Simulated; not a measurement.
# CdS, CdSe and CdTe: how the bands change down the column

CdS, CdSe and CdTe in one structure type (P6₃mc), each calculated with the r²SCAN functional. They differ in one element alone, S, Se and Te, which stand in one column of the periodic table. Each panel has its zero at its own valence-band top.

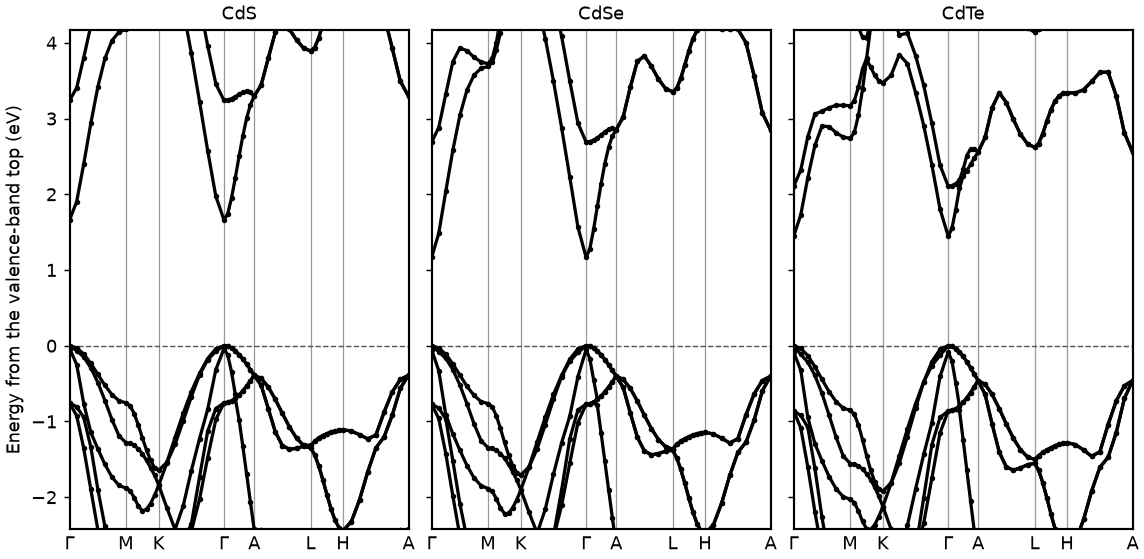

| compound | a (Å) | gap on the path (eV) | kind | valence top | conduction bottom |
| --- | --- | --- | --- | --- | --- |
| CdS | 4.15 | 1.66 | direct | Γ | Γ |
| CdSe | 4.30 | 1.17 | direct | Γ | Γ |
| CdTe | 4.52 | 1.45 | direct | Γ | Γ |

The gap doesn't follow the column: CdS has 1.66 eV, CdSe has 1.17 eV and CdTe has 1.45 eV. All three gaps are direct on this path. Spin–orbit coupling is left out, which matters most for the heaviest of them.

Measured cost of the runs behind these results (r2SCAN, 4 atoms, cutoff 500 eV), on shared hosts:

| run | formula | k-mesh | dense mesh | hardware | wall time |
| --- | --- | --- | --- | --- | --- |
| SCF | CdS | 9×9×4 | – | 4 threads of Intel Xeon Platinum 8259CL at 2.50GHz (Skylake/Cascade Lake) | 6.5 s |
| SCF, dense-mesh levels and bands, from a saved state | CdS | 9×9×4 | 12×12×6 | 4 threads of Intel Xeon Platinum 8259CL at 2.50GHz (Skylake/Cascade Lake) | 15 s |
| SCF | CdSe | 9×9×6 | – | 4 threads of Arm Neoverse V2 | 13 s |
| SCF, dense-mesh levels and bands, from a saved state | CdSe | 9×9×6 | 12×12×6 | 4 threads of Arm Neoverse V2 | 27 s |
| SCF | CdTe | 9×9×6 | – | 2 threads of Arm Neoverse N1 | 57 s |
| SCF, dense-mesh levels and bands, from a saved state | CdTe | 9×9×6 | 18×18×8 | 2 threads of Arm Neoverse N1 | 3.5 min |
